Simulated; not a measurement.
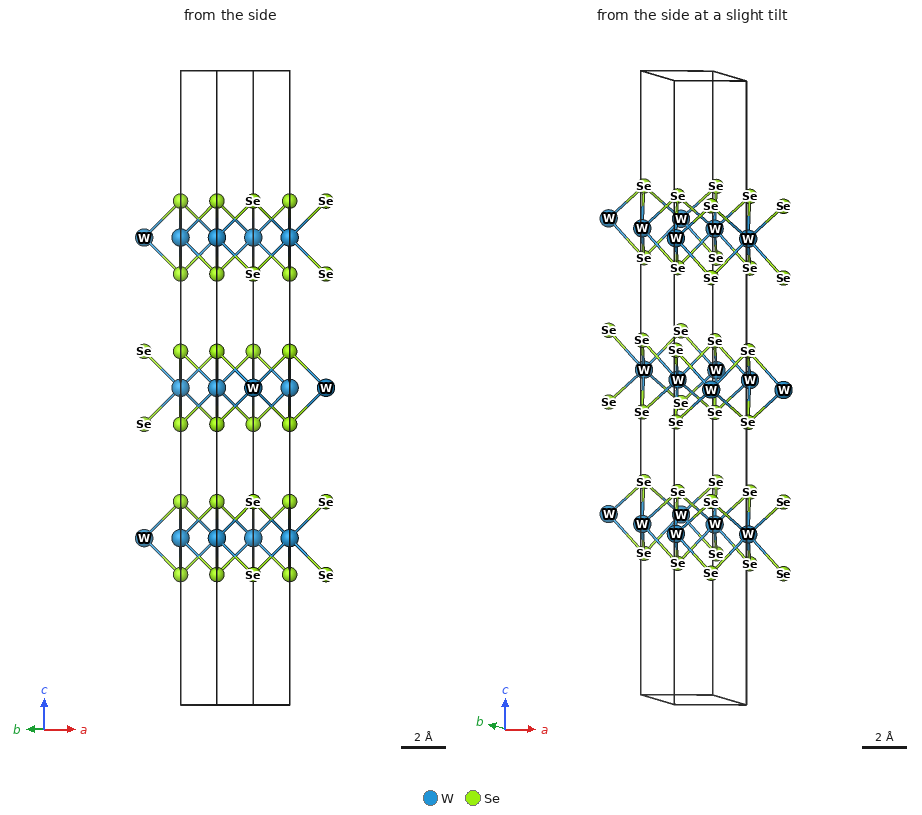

A ball-and-stick picture of a periodic slab, seen from the side and from the side at a slight tilt. The surface normal points up in side views; the box is the simulation cell. 2×3 cells are drawn in the plane, with atoms at the edges repeated.

The cell holds 3 W, 6 Se.

### How is each face terminated?

The top face ends in Se, the bottom face in Se. The two faces are alike.

### What is the thickness of the slab?

About 17 Å from the lowest to the highest atom, with about 12 Å of vacuum to the next image.

### Go down through the slab and list the planes.

Nine planes: Se / W / Se / Se / W / Se / Se / W / Se.

The structure was taken from a structure listed in the Materials Project. It was relaxed at fixed volume with DFT r2SCAN, scalar-relativistic, plane waves, PAW.

Run time: the r2SCAN fixed-volume relaxation behind this (9 atoms in its input) needed 8.7 min (wall time) on 2 threads of Intel Xeon at 2.5 GHz (Skylake/Cascade Lake), with a peak memory of 1.3 GiB. The host was shared, so the time is rough. The program was a development build.
